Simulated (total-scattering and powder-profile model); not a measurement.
# Lines and peaks in the powder pattern of ZnP₂

ZnP₂ (space group P2₁/c, No. 14), with a = 8.808 Å, b = 7.256 Å, c = 7.527 Å and β = 102.4° (computed by DFT). The scan is simulated, not measured: kinematic lines for Cu Kα₁ and Kα₂ radiation, an instrument's peak width, crystallites of 100 nm, a background and counting noise; each point is the mean of four steps.

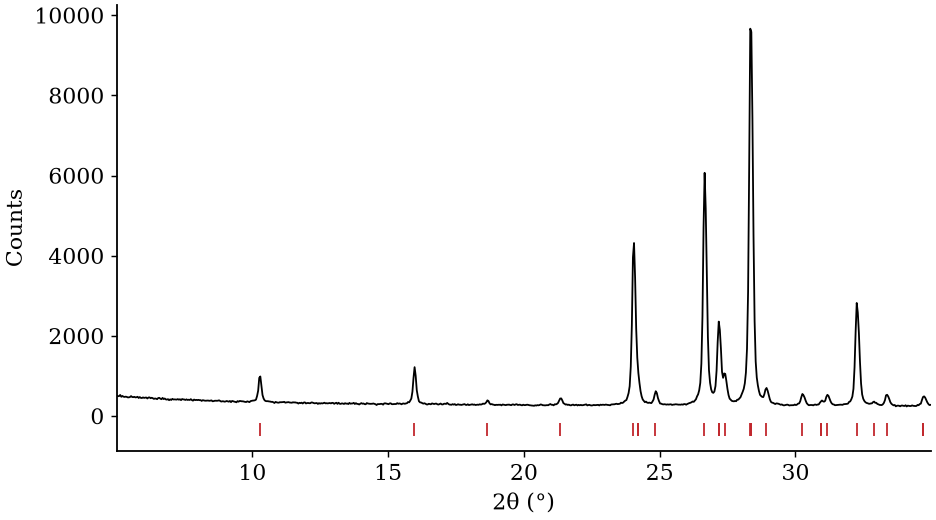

The ticks mark the lines that reach 0.4 % of the strongest. Of the 18 that reach 3 % of the strongest, 13 form maxima of their own and five merge with neighbours. The highest peak, at 28.35°, is made mainly by two lines that merge: (102) and (202̄). Kα₂ sets a second peak of half the height beside each line, 0.08° higher for (220) at 32.3°, where a line is 0.12° wide, so that the two merge. Between the peaks the scan holds about 270 counts, which scatter by about 8 by chance, so lines under some 0.3 % of the highest peak are lost in noise.
